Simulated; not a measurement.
BP (F-43m): least direct gap against volume

The cell of BP (F-43m) is scaled evenly and the response computed anew at each volume, on one mesh.

Symmetry: F-43m, No. 216, cubic system. Conventional cell: a = 4.538 Å, b = 4.538 Å, c = 4.538 Å, α = 90.00°, β = 90.00°, γ = 90.00°. P on site c has 4 B at 1.97 Å as nearest neighbours. Around B on site a lie 4 P at 1.97 Å.

Method: PBE, independent particles, k-mesh 8×8×8 with interpolation inside its cells, Gaussian parameter 0.1 eV.

Launch of the response step: `dft run input.yaml --threads 4 --pin off --max-ram 8192MiB --backend cpu --events-out ev --progress --plain --runs-dir out`. The series took 32 s in all, on 4 threads of AMD EPYC (Zen 3), on a shared host.

```
V/V₀  V (Å³, primitive cell)  least direct gap (eV)
0.94                   21.96                      ?
0.96                   22.43                 3.4674
0.98                   22.90                 3.4347
1.00                   23.36                 3.4039
1.02                   23.83                 3.3753
1.04                   24.30                 3.3490
1.06                   24.77                 3.3242
```

For small changes the quantity should be close to linear in ln V.

Working, on the rows shown:

| x = ln(V/V₀) | y = least direct gap |
| --- | --- |
| -0.040822 | 3.4674 |
| -0.0202027 | 3.4347 |
| 0 | 3.4039 |
| 0.0198026 | 3.3753 |
| 0.0392207 | 3.349 |
| 0.0582689 | 3.3242 |

Means: x̄ = 0.0093779, ȳ = 3.3924. Σ(x − x̄)(y − ȳ) = -0.009932, Σ(x − x̄)² = 0.006873. Slope = -0.009932 / 0.006873 = -1.445; intercept = ȳ − slope · x̄ = 3.406. The line misses the rows shown by at most 0.0024 eV.

Task: What does the fit predict for the withheld row, and how well does it do?

Result: At x = -0.061875 the line gives y = 3.4954 eV. The run gave 3.5036 eV, so the extrapolation is off by 0.0082 eV, 5 % of the range in the table.

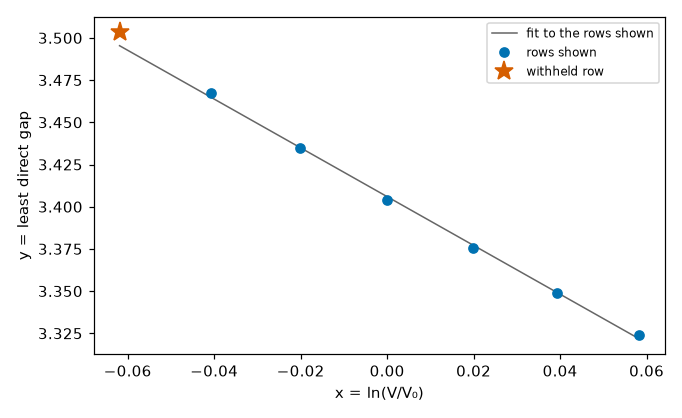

Between the rows on either side of x = 0 the slope is (3.3753 − 3.4347) / (0.019803 − (-0.020203)) = -1.485. That is a volume deformation potential of -1.5 eV: the least direct gap on this mesh widens by 15 meV for each per cent of compression. PBE gaps are as a rule too small.

[Logs are printed without paths, hosts, clocks, repeated set-up lines and the standing remarks that a program may print on its own settings, such as how far it seeks lower states.]
